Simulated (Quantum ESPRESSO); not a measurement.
# AlP: band edges, effective masses and transport, part 3 of 4

How do electrons and holes move in AlP? Find the band edges, their curvature and the transport coefficients against doping.

Quantum ESPRESSO 7.5; DFT LDA, scalar-relativistic, plane waves, GBRV ultrasoft pseudopotentials.

So far, gap on the ground-state mesh (eV): step 2 (a first look on a coarse mesh) 1.43; step 3 (ground state) 1.43.

The database entry behind the starting cell differs from later determinations by our own check (0.1 to 0.3 % short, probably kX units), so it need not match the best structure at ambient conditions.

### Step 5. Bands along a path

Eigenvalues along a path through the zone show the dispersion between the points of the mesh.

A path through the symmetry points, for the eye.

The input, bands.in:

```
&control
  verbosity = 'high'
   calculation = 'bands'
   prefix = 'x'
   outdir = './tmp'
   pseudo_dir = './pseudo'
/
&system
  nbnd = 12
   ibrav = 0
   nat = 2
   ntyp = 2
   ecutwfc = 40.0
   ecutrho = 240.0
   occupations = 'fixed'
/
&electrons
  diago_full_acc = .true.
  diago_thr_init = 1.0d-9
   conv_thr = 1.0d-12
   mixing_beta = 0.7
   electron_maxstep = 100
/
ATOMIC_SPECIES
 Al     26.9815  Al.upf
 P      30.9738  P.upf
CELL_PARAMETERS angstrom
     0.000000000    2.725500000    2.725500000
     2.725500000    0.000000000    2.725500000
     2.725500000    2.725500000    0.000000000
ATOMIC_POSITIONS crystal
 Al     0.000000000   0.000000000   0.000000000
 P      0.250000000   0.250000000   0.250000000
K_POINTS crystal
 50
   0.000000000  0.000000000  0.000000000 1
  -0.062500000 -0.062500000  0.000000000 1
  -0.125000000 -0.125000000  0.000000000 1
  -0.187500000 -0.187500000  0.000000000 1
  -0.250000000 -0.250000000  0.000000000 1
  -0.312500000 -0.312500000  0.000000000 1
  -0.375000000 -0.375000000  0.000000000 1
  -0.437500000 -0.437500000  0.000000000 1
      [... 42 more points cut here ...]
```

The run is started by

```
> OMP_NUM_THREADS=1 mpirun -n 4 pw.x -nk 4 -in bands.in > bands.out
```

The log of the run:

```text
[banner, memory and clock lines left out]
Program PWSCF v.7.5

     Atomic positions and unit cell read from directory:
     ./tmp/x.save/

     Message from routine setup:
     using ibrav=0 with symmetry is DISCOURAGED, use correct ibrav instead

     G-vector sticks info

     bravais-lattice index     =            0
     lattice parameter (alat)  =       7.2838  a.u.
     unit-cell volume          =     273.2531 (a.u.)^3
     number of atoms/cell      =            2
     number of atomic types    =            2
     number of electrons       =         8.00
     number of Kohn-Sham states=           12
     kinetic-energy cutoff     =      40.0000  Ry
     charge density cutoff     =     240.0000  Ry
     Exchange-correlation=  SLA  PZ   NOGX NOGC
                           (   1   1   0   0   0   0   0)

     celldm(1)=   7.283834  celldm(2)=   0.000000  celldm(3)=   0.000000
     celldm(4)=   0.000000  celldm(5)=   0.000000  celldm(6)=   0.000000

     crystal axes: (cart. coord. in units of alat)
               a(1) = (   0.000000   0.707107   0.707107 )
               a(2) = (   0.707107   0.000000   0.707107 )
               a(3) = (   0.707107   0.707107   0.000000 )

     reciprocal axes: (cart. coord. in units 2 pi/alat)
               b(1) = ( -0.707107  0.707107  0.707107 )
               b(2) = (  0.707107 -0.707107  0.707107 )
               b(3) = (  0.707107  0.707107 -0.707107 )

     PseudoPot. # 1 for Al read from file:
     ./pseudo/Al.upf
     Pseudo is Ultrasoft + core correction, Zval =  3.0
     Using radial grid of  893 points,  3 beta functions with:
                l(1) =   0
                l(2) =   1
                l(3) =   2
     Q(r) pseudized with  8 coefficients,  rinner =    0.900   0.900   0.900
                                                       0.900   0.900

     PseudoPot. # 2 for P  read from file:
     ./pseudo/P.upf
     Pseudo is Ultrasoft + core correction, Zval =  5.0
     Using radial grid of  903 points,  6 beta functions with:
                l(1) =   0
                l(2) =   0
                l(3) =   1
                l(4) =   1
                l(5) =   2
                l(6) =   2
     Q(r) pseudized with  8 coefficients,  rinner =    1.300   1.300   1.300
                                                       1.300   1.300

     atomic species   valence    mass     pseudopotential
     Al                3.00    26.98150     Al( 1.00)
     P                 5.00    30.97380     P ( 1.00)

     24 Sym. Ops. (no inversion) found

   Cartesian axes

     site n.     atom                  positions (alat units)
         1        Al     tau(   1) = (   0.0000000   0.0000000   0.0000000  )
         2        P      tau(   2) = (   0.3535534   0.3535534   0.3535534  )

   Crystallographic axes

     site n.     atom                  positions (cryst. coord.)
         1        Al     tau(   1) = (  0.0000000  0.0000000  0.0000000  )
         2        P      tau(   2) = (  0.2500000  0.2500000  0.2500000  )

     number of k points=    50
                       cart. coord. in units 2pi/alat
        k(    1) = (   0.0000000   0.0000000   0.0000000), wk =   0.0400000
        k(    2) = (   0.0000000   0.0000000  -0.0883883), wk =   0.0400000
        k(    3) = (   0.0000000   0.0000000  -0.1767767), wk =   0.0400000
        k(    4) = (   0.0000000   0.0000000  -0.2651650), wk =   0.0400000
        k(    5) = (   0.0000000   0.0000000  -0.3535534), wk =   0.0400000
        k(    6) = (  -0.0000000  -0.0000000  -0.4419417), wk =   0.0400000
        [...]

                       cryst. coord.
        k(    1) = (   0.0000000   0.0000000   0.0000000), wk =   0.0400000
        k(    2) = (  -0.0625000  -0.0625000   0.0000000), wk =   0.0400000
        k(    3) = (  -0.1250000  -0.1250000   0.0000000), wk =   0.0400000
        k(    4) = (  -0.1875000  -0.1875000   0.0000000), wk =   0.0400000
        k(    5) = (  -0.2500000  -0.2500000   0.0000000), wk =   0.0400000
        k(    6) = (  -0.3125000  -0.3125000  -0.0000000), wk =   0.0400000
        [...]

     Dense  grid:    17153 G-vectors     FFT dimensions: (  36,  36,  36)

     Smooth grid:     9377 G-vectors     FFT dimensions: (  30,  30,  30)

     Dynamical RAM for                 wfc:       0.21 MB

     Dynamical RAM for     wfc (w. buffer):       0.21 MB

     Dynamical RAM for           str. fact:       0.52 MB

     Dynamical RAM for           local pot:       0.00 MB

     Dynamical RAM for          nlocal pot:       0.48 MB

     Dynamical RAM for                qrad:       2.49 MB

     Dynamical RAM for          rho,v,vnew:       1.85 MB

     Dynamical RAM for           G-vectors:       1.05 MB

     Dynamical RAM for          h,s,v(r/c):       0.03 MB

     Dynamical RAM for          <psi|beta>:       0.00 MB

     Dynamical RAM for                 psi:       0.43 MB

     Dynamical RAM for                hpsi:       0.43 MB

     Dynamical RAM for                spsi:       0.43 MB

     Dynamical RAM for      wfcinit/wfcrot:       0.43 MB

     Dynamical RAM for           addusdens:      12.43 MB

     The potential is recalculated from file :
     ./tmp/x.save/charge-density

     Starting wfcs are    8 randomized atomic wfcs +    4 random wfcs

     Band Structure Calculation
     Davidson diagonalization with overlap

     Computing kpt #:     1  of    13 on this pool

     Computing kpt #:     2  of    13 on this pool

     Computing kpt #:     3  of    13 on this pool

     Computing kpt #:     4  of    13 on this pool

     Computing kpt #:     5  of    13 on this pool

     Computing kpt #:     6  of    13 on this pool

     Computing kpt #:     7  of    13 on this pool

     Computing kpt #:     8  of    13 on this pool

     Computing kpt #:     9  of    13 on this pool

     Computing kpt #:    10  of    13 on this pool

     Computing kpt #:    11  of    13 on this pool

     Computing kpt #:    12  of    13 on this pool

     Computing kpt #:    13  of    13 on this pool

     ethr =  1.00E-09,  avg # of iterations = 58.7

     End of band structure calculation

          k = 0.0000 0.0000 0.0000 (  1211 PWs)   bands (ev):

    -6.6916   4.8770   4.8770   4.8770   7.9882   9.3297   9.3297   9.3297
    13.6773  13.6773  14.7844  16.9762

          k = 0.0000 0.0000-0.0884 (  1191 PWs)   bands (ev):

    -6.6328   4.5147   4.7368   4.7368   8.3696   9.1465   9.5474   9.5474
    13.1600  13.7510  15.0817  17.0960

          k = 0.0000 0.0000-0.1768 (  1179 PWs)   bands (ev):

    -6.4585   3.7340   4.3904   4.3904   8.6966   9.1121  10.1239  10.1239
    12.2317  13.9715  15.8803  17.4519

          k = 0.0000 0.0000-0.2652 (  1170 PWs)   bands (ev):

    -6.1750   2.8402   3.9669   3.9669   8.1453   9.4007  10.9248  10.9248
    11.9226  14.3379  16.9904  18.0245

     [... levels at further points cut ...]
          k = 0.0000 0.0000-0.7071 (  1162 PWs)   bands (ev):

    -4.3012  -0.5182   2.7267   2.7267   6.3113   7.1949  15.7585  15.7585
    16.6878  16.8540  16.8540  17.7010

     XML data file, pseudopotentials, collected wavefunctions
```

Wall time 4.6 s (4 MPI ranks of Intel Xeon Platinum 8488C (Sapphire Rapids), shared host); peak memory 0.08 GiB.

The electronic bands at the labelled points (eV, zero at the Fermi or highest occupied level of the dense run; v1 is the highest filled band, c1 the lowest empty one):

| point | v3 | v2 | v1 | c1 | c2 | c3 | c4 |
| --- | --- | --- | --- | --- | --- | --- | --- |
| Γ | 0.00 | 0.00 | 0.00 | 3.11 | 4.45 | 4.45 | 4.45 |
| X | -5.39 | -2.15 | -2.15 | 1.43 | 2.32 | 10.88 | 10.88 |
| U | -5.11 | -3.50 | -1.77 | 2.29 | 5.00 | 8.36 | 8.60 |
| jump to K | -5.11 | -3.50 | -1.77 | 2.29 | 5.00 | 8.36 | 8.60 |
| Γ | 0.00 | 0.00 | 0.00 | 3.11 | 4.45 | 4.45 | 4.45 |
| L | -5.63 | -0.78 | -0.78 | 2.65 | 4.72 | 4.72 | 8.08 |
| W | -5.00 | -3.25 | -2.89 | 4.23 | 5.83 | 6.01 | 6.25 |
| X | -5.39 | -2.15 | -2.15 | 1.43 | 2.32 | 10.88 | 10.88 |

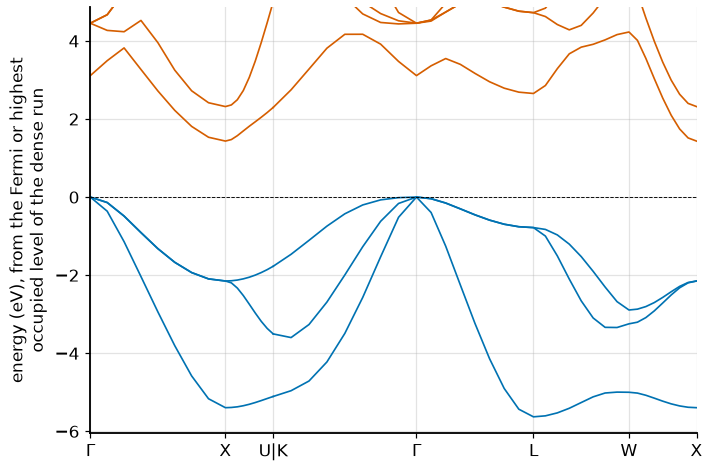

Electronic bands along the path; lines of filled and empty bands in two colours.

The path shows an indirect gap of 1.43 eV (valence top at Γ, conduction bottom at X). The least direct gap is 3.11 eV.

### Step 6. Curvature at the band edges

The curvature is taken from levels at small steps around each extremum, in 13 directions and at two step lengths.

Edit bands.in of step 5 so:

```diff
@@ -34,11 +34,11 @@
 K_POINTS crystal
- 50
-   0.000000000  0.000000000  0.000000000 1
-  -0.062500000 -0.062500000  0.000000000 1
-  -0.125000000 -0.125000000  0.000000000 1
-  -0.187500000 -0.187500000  0.000000000 1
-  -0.250000000 -0.250000000  0.000000000 1
-  -0.312500000 -0.312500000  0.000000000 1
-  -0.375000000 -0.375000000  0.000000000 1
-  -0.437500000 -0.437500000  0.000000000 1
-      [... 42 more points cut here ...]
+ 106
+   0.000000000 -0.500000000 -0.500000000 1
+   0.000000000 -0.482648928 -0.482648928 1
+   0.017351072 -0.500000000 -0.482648928 1
+   0.017351072 -0.482648928 -0.500000000 1
+   0.012269061 -0.487730939 -0.475461879 1
+  -0.012269061 -0.487730939 -0.500000000 1
+   0.012269061 -0.475461879 -0.487730939 1
+  -0.012269061 -0.500000000 -0.487730939 1
+      [... 98 more points cut here ...]
```

The log of the run:

```text
[banner, memory and clock lines left out]
Program PWSCF v.7.5

     Atomic positions and unit cell read from directory:
     ./tmp/x.save/

     Message from routine setup:
     using ibrav=0 with symmetry is DISCOURAGED, use correct ibrav instead

     G-vector sticks info

     bravais-lattice index     =            0
     lattice parameter (alat)  =       7.2838  a.u.
     unit-cell volume          =     273.2531 (a.u.)^3
     number of atoms/cell      =            2
     number of atomic types    =            2
     number of electrons       =         8.00
     number of Kohn-Sham states=           12
     kinetic-energy cutoff     =      40.0000  Ry
     charge density cutoff     =     240.0000  Ry
     Exchange-correlation=  SLA  PZ   NOGX NOGC
                           (   1   1   0   0   0   0   0)

     celldm(1)=   7.283834  celldm(2)=   0.000000  celldm(3)=   0.000000
     celldm(4)=   0.000000  celldm(5)=   0.000000  celldm(6)=   0.000000

     crystal axes: (cart. coord. in units of alat)
               a(1) = (   0.000000   0.707107   0.707107 )
               a(2) = (   0.707107   0.000000   0.707107 )
               a(3) = (   0.707107   0.707107   0.000000 )

     reciprocal axes: (cart. coord. in units 2 pi/alat)
               b(1) = ( -0.707107  0.707107  0.707107 )
               b(2) = (  0.707107 -0.707107  0.707107 )
               b(3) = (  0.707107  0.707107 -0.707107 )

     PseudoPot. # 1 for Al read from file:
     ./pseudo/Al.upf
     Pseudo is Ultrasoft + core correction, Zval =  3.0
     Using radial grid of  893 points,  3 beta functions with:
                l(1) =   0
                l(2) =   1
                l(3) =   2
     Q(r) pseudized with  8 coefficients,  rinner =    0.900   0.900   0.900
                                                       0.900   0.900

     PseudoPot. # 2 for P  read from file:
     ./pseudo/P.upf
     Pseudo is Ultrasoft + core correction, Zval =  5.0
     Using radial grid of  903 points,  6 beta functions with:
                l(1) =   0
                l(2) =   0
                l(3) =   1
                l(4) =   1
                l(5) =   2
                l(6) =   2
     Q(r) pseudized with  8 coefficients,  rinner =    1.300   1.300   1.300
                                                       1.300   1.300

     atomic species   valence    mass     pseudopotential
     Al                3.00    26.98150     Al( 1.00)
     P                 5.00    30.97380     P ( 1.00)

     24 Sym. Ops. (no inversion) found

   Cartesian axes

     site n.     atom                  positions (alat units)
         1        Al     tau(   1) = (   0.0000000   0.0000000   0.0000000  )
         2        P      tau(   2) = (   0.3535534   0.3535534   0.3535534  )

   Crystallographic axes

     site n.     atom                  positions (cryst. coord.)
         1        Al     tau(   1) = (  0.0000000  0.0000000  0.0000000  )
         2        P      tau(   2) = (  0.2500000  0.2500000  0.2500000  )

     number of k points=   106
                       cart. coord. in units 2pi/alat
        k(    1) = (  -0.7071068   0.0000000   0.0000000), wk =   0.0188679
        k(    2) = (  -0.6825687  -0.0000000   0.0000000), wk =   0.0188679
        k(    3) = (  -0.7071068   0.0245381  -0.0000000), wk =   0.0188679
        k(    4) = (  -0.7071068  -0.0000000   0.0245381), wk =   0.0188679
        k(    5) = (  -0.6897557   0.0173511   0.0000000), wk =   0.0188679
        k(    6) = (  -0.6897557  -0.0173511   0.0000000), wk =   0.0188679
        [...]

                       cryst. coord.
        k(    1) = (   0.0000000  -0.5000000  -0.5000000), wk =   0.0188679
        k(    2) = (   0.0000000  -0.4826489  -0.4826489), wk =   0.0188679
        k(    3) = (   0.0173511  -0.5000000  -0.4826489), wk =   0.0188679
        k(    4) = (   0.0173511  -0.4826489  -0.5000000), wk =   0.0188679
        k(    5) = (   0.0122691  -0.4877309  -0.4754619), wk =   0.0188679
        k(    6) = (  -0.0122691  -0.4877309  -0.5000000), wk =   0.0188679
        [...]

     Dense  grid:    17153 G-vectors     FFT dimensions: (  36,  36,  36)

     Smooth grid:     9377 G-vectors     FFT dimensions: (  30,  30,  30)

     Dynamical RAM for                 wfc:       0.21 MB

     Dynamical RAM for     wfc (w. buffer):       0.21 MB

     Dynamical RAM for           str. fact:       0.52 MB

     Dynamical RAM for           local pot:       0.00 MB

     Dynamical RAM for          nlocal pot:       0.48 MB

     Dynamical RAM for                qrad:       2.49 MB

     Dynamical RAM for          rho,v,vnew:       1.85 MB

     Dynamical RAM for           G-vectors:       1.05 MB

     Dynamical RAM for          h,s,v(r/c):       0.03 MB

     Dynamical RAM for          <psi|beta>:       0.00 MB

     Dynamical RAM for                 psi:       0.43 MB

     Dynamical RAM for                hpsi:       0.43 MB

     Dynamical RAM for                spsi:       0.43 MB

     Dynamical RAM for      wfcinit/wfcrot:       0.43 MB

     Dynamical RAM for           addusdens:      12.43 MB

     The potential is recalculated from file :
     ./tmp/x.save/charge-density

     Starting wfcs are    8 randomized atomic wfcs +    4 random wfcs

     Band Structure Calculation
     Davidson diagonalization with overlap

     Computing kpt #:     1  of    27 on this pool

     Computing kpt #:     2  of    27 on this pool

     Computing kpt #:     3  of    27 on this pool

     Computing kpt #:     4  of    27 on this pool

     Computing kpt #:     5  of    27 on this pool

     Computing kpt #:     6  of    27 on this pool

     Computing kpt #:     7  of    27 on this pool

     Computing kpt #:     8  of    27 on this pool

     Computing kpt #:     9  of    27 on this pool

     Computing kpt #:    10  of    27 on this pool

     Computing kpt #:    11  of    27 on this pool

     Computing kpt #:    12  of    27 on this pool

     Computing kpt #:    13  of    27 on this pool

     Computing kpt #:    14  of    27 on this pool

     Computing kpt #:    15  of    27 on this pool

     Computing kpt #:    16  of    27 on this pool

[...]
Computing kpt #:    20  of    27 on this pool

     Computing kpt #:    21  of    27 on this pool

     Computing kpt #:    22  of    27 on this pool

     Computing kpt #:    23  of    27 on this pool

     Computing kpt #:    24  of    27 on this pool

     Computing kpt #:    25  of    27 on this pool

     Computing kpt #:    26  of    27 on this pool

     Computing kpt #:    27  of    27 on this pool

     ethr =  1.00E-09,  avg # of iterations = 64.3

     End of band structure calculation

          k =-0.7071 0.0000 0.0000 (  1162 PWs)   bands (ev):

    -4.3012  -0.5182   2.7267   2.7267   6.3113   7.1949  15.7585  15.7585
    16.6878  16.8540  16.8540  17.7010

          k =-0.6826-0.0000 0.0000 (  1162 PWs)   bands (ev):

    -4.3149  -0.4996   2.7310   2.7310   6.3190   7.2024  15.6658  15.6658
    16.6461  16.9490  16.9490  17.6390

          k =-0.7071 0.0245-0.0000 (  1162 PWs)   bands (ev):

    -4.3006  -0.5146   2.7123   2.7150   6.3364   7.2202  15.6769  15.7446
    16.4303  16.8266  17.0868  17.7759

          k =-0.7071-0.0000 0.0245 (  1162 PWs)   bands (ev):

    -4.3006  -0.5146   2.7123   2.7150   6.3364   7.2202  15.6769  15.7446
    16.4303  16.8266  17.0868  17.7759

     [... levels at further points cut ...]
          k = 0.0106-0.0106-0.0106 (  1209 PWs)   bands (ev):

    -6.6890   4.8516   4.8745   4.8745   8.0068   9.3312   9.3346   9.3346
    13.6659  13.6659  14.7975  16.9623

     XML data file, pseudopotentials, collected wavefunctions
```

Wall time 7 s (4 MPI ranks); peak memory 0.08 GiB; 27 s of CPU time.

This step gave:

- gap: 1.434 eV
- least direct gap at the extrema: 3.111 eV

Principal masses from central differences at 0.008 and 0.03 1/Å; none where several bands meet, where no mass tensor could be fitted or where the gap at the point is too small for a parabola; 0.04 and 0.08 1/Å away from Γ, extrapolated to zero step, since the plane-wave count jumps with k. Band extrema:

| band | point | k1 | k2 | k3 | valleys in the zone | degeneracy | E - E_VBM (eV) | direct gap there (eV) | m1 (m_e) | m2 (m_e) | m3 (m_e) | DOS mass of one valley (m_e) | conductivity mass (m_e) | non-parabolicity (1/eV) |
| --- | --- | --- | --- | --- | --- | --- | --- | --- | --- | --- | --- | --- | --- | --- |
| conduction | X | 0 | -0.5 | -0.5 | 3 | 1 | 1.434 | 3.584 | 0.242 | 0.242 | 0.793 | 0.36 | 0.315 | - |
| valence | Γ | 0 | 0 | 0 | 1 | 3 | 0 | 3.111 | - | - | - | - | - | - |

Cartesian directions of the cell. Directional masses, by row:

| band | point | branch from the edge | offset from the edge (eV) | m along 100 (m_e) | m along 010 (m_e) | m along 001 (m_e) | m along 110 (m_e) | m along 101 (m_e) | m along 011 (m_e) | m along 111 (m_e) |
| --- | --- | --- | --- | --- | --- | --- | --- | --- | --- | --- |
| conduction | X | 1 | 0 | 0.794 | 0.242 | 0.242 | 0.371 | 0.371 | 0.243 | 0.315 |
| valence | Γ | 1 | 0 | 0.533 | 0.533 | 0.533 | 6.42 | 6.42 | 6.42 | 1.37 |
| valence | Γ | 2 | 0 | 0.533 | 0.533 | 0.533 | 0.533 | 0.533 | 0.533 | 1.37 |
| valence | Γ | 3 | 0 | 0.193 | 0.193 | 0.193 | 0.145 | 0.145 | 0.145 | 0.134 |

Band alignment, in eV, zero at the valence-band maximum:

|  | energy (eV) |
| --- | --- |
| conduction X | 1.43 |
| valence Γ | 0.00 |
| valence Γ | 0.00 |
| valence Γ | 0.00 |

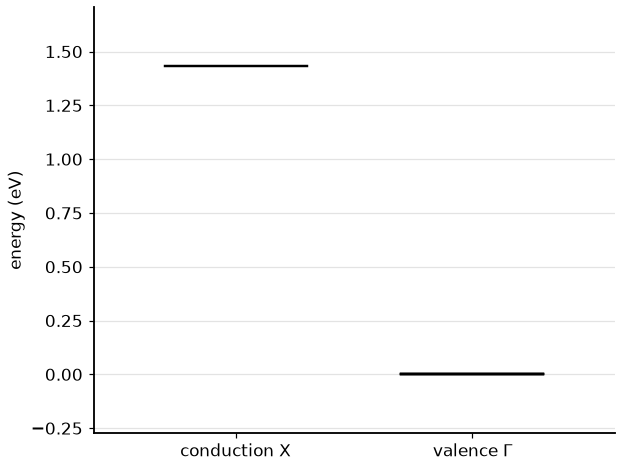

Band alignment.

The refined gap is 1.434 eV, within a few meV of the value on the ground-state mesh. The valence top is threefold here, which spin–orbit coupling would split.

[end of part 3 of 4]

[Launcher and loader lines and one remark on files are left out of these logs.]

[Logs are printed without paths, hosts, clocks, repeated set-up lines and the standing remarks that a program may print on its own settings, such as how far it seeks lower states.]

[Hosts, paths, dates, database ids (printed as entryN), source tags and the programs' standing remarks are cut or masked in the printed files.]
